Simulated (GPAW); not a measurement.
# Cu K edge and coordination

What changes at the Cu K edge between sites of different coordination?

Each spectrum comes from a core-hole supercell calculation (GPAW, LDA, excited-electron core hole (neutral cell), supercells with 7.1 to 8.0 Å between holes, Gaussian full width 1.55 eV up to 4 eV, rising linearly to 3.5 eV at 25 eV). Logs are left out.

### 1. The absorbers

| crystal | absorber's surroundings | own zero (eV) | rising edge (eV) | first and strongest maxima up to 30 eV above its own zero, eV (height) |
| --- | --- | --- | --- | --- |
| Cu2Se (Fm-3m) | 4 Se at 2.51 Å (tetrahedral, site symmetry -43m) | 8961.9 | 8963.5 | 3.4 eV (1.26), 9.0 eV (1.27), 12.0 eV (1.59) and 24.8 eV (1.03) |
| CuSe2 (Pnnm) | 6 Se at 2.56 Å (octahedral, site symmetry 2/m) | 8961.3 | 8965.7 | 1.6 eV (0.14), 6.6 eV (2.27), 12.0 eV (1.23) and 27.4 eV (1.02) |

The rising edge is the photon energy at which the scaled intensity last rises through 0.6 before the main maximum (total-energy differences, less 29.8 eV, the free-atom term for the hole's spin); it carries a common error. In the free atom LDA prices this hole about 18 eV below PBE, which is itself good to a few eV.

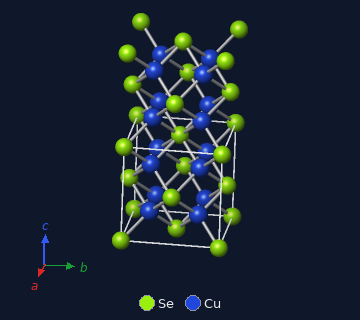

Cu2Se (Fm-3m) (selenium green, copper blue). 1×1×2 conventional cells are drawn. Some periodic images of atoms are drawn too.

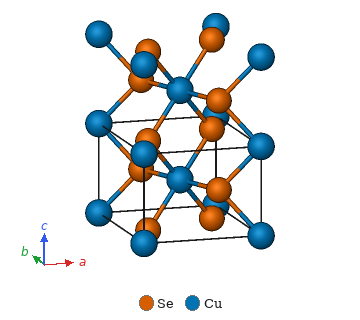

CuSe2 (Pnnm) (selenium orange, copper blue). 1×1×2 cells are drawn. Some periodic images of atoms are drawn too.

### 2. The spectra

Energy from 8961.3 eV, the lowest zero; each curve has a mean of 1 over its first 20 eV:

| E (eV) | Cu2Se | CuSe2 |
| --- | --- | --- |
| -2.0 | 0.00 | 0.00 |
| -0.5 | 0.01 | 0.03 |
| 1.0 | 0.30 | 0.12 |
| 2.5 | 0.65 | 0.10 |
| 4.0 | 1.26 | 0.37 |
| 5.5 | 0.89 | 1.69 |
| 7.0 | 0.98 | 2.16 |
| 8.5 | 1.19 | 1.31 |
| 10.0 | 1.26 | 1.14 |
| 11.5 | 1.39 | 1.22 |
| 13.0 | 1.58 | 1.19 |
| 14.5 | 1.19 | 1.04 |
| 16.0 | 0.79 | 0.94 |
| 17.5 | 0.67 | 0.91 |
| 19.0 | 0.69 | 0.91 |
| 20.5 | 0.79 | 0.97 |
| 22.0 | 0.82 | 1.00 |
| 23.5 | 0.90 | 0.99 |
| 25.0 | 1.02 | 0.98 |
| 26.5 | 0.98 | 1.01 |
| 28.0 | 0.88 | 1.01 |
| 29.5 | 0.91 | 0.98 |
| 31.0 | 1.02 | 0.93 |

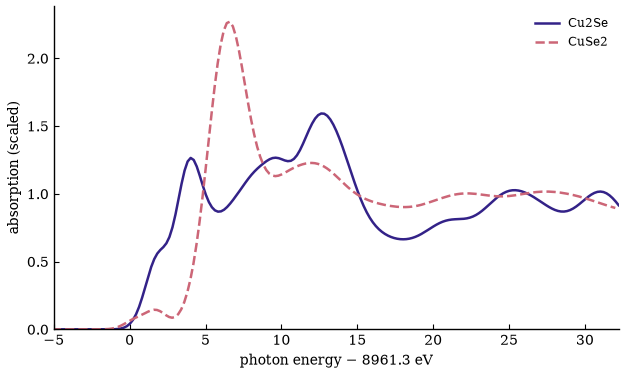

The Cu K edges.

### 3. Reading

After the best relative shift (up to 4 eV allowed) the shapes differ by 32 % r.m.s. (of the curve's own r.m.s. level). Between 0 and 30 eV on the axis shown, they part most near 6.4 eV, where CuSe2 (Pnnm) is higher by 1.4. The rising edges span 2.2 eV, lowest for Cu2Se (Fm-3m). The higher edge belongs to the site with more neighbours (6 against 4). A K edge sees empty p states on the absorber.

The script folds with a Gaussian, whereas the core hole's own line is a Lorentzian, so the onset is too steep and the first peak too high. Lifetime broadening is put in by hand, and intensities beyond about 20 eV depend on it. Meshes are coarse enough for small ripples in Cu2Se (Fm-3m). The structures are entries of the Crystallography Open Database and the Materials Project (computed), used as given.

Wall times in the study that this comes from, which may hold more runs than are used here (GPAW, LDA, cutoff 430 eV), on shared hosts:

| run | formula | atoms | k-mesh | spectrum's k-mesh | empty bands | core hole | hardware | wall time |
| --- | --- | --- | --- | --- | --- | --- | --- | --- |
| SCF | CuSe2 | 6 | 5×4×7 | – | – | – | 4 MPI ranks of Arm Neoverse V2 | 15 s |
| SCF | CuSe2 | 24 | 4×4×4 | – | – | – | 4 MPI ranks of Arm Neoverse V2 | 4.1 min |
| core-level spectrum | CuSe2 | 24 | 4×4×4 | 4×4×4 | 279 | XCH | 4 MPI ranks of Arm Neoverse V2 | 21 min |
| SCF | Cu2Se | 3 | 7×7×7 | – | – | – | 4 MPI ranks of Arm Neoverse V1 | 8 s |
| SCF | Cu2Se | 18 | 3×3×3 | – | – | – | 4 MPI ranks of Arm Neoverse V1 | 72 s |
| core-level spectrum | Cu2Se | 18 | 3×3×3 | 3×3×3 | 177 | XCH | 4 MPI ranks of Arm Neoverse V1 | 4.5 min |

[Hosts, paths, dates, database ids (printed as entryN), source tags and the programs' standing remarks are cut or masked in the printed files.]
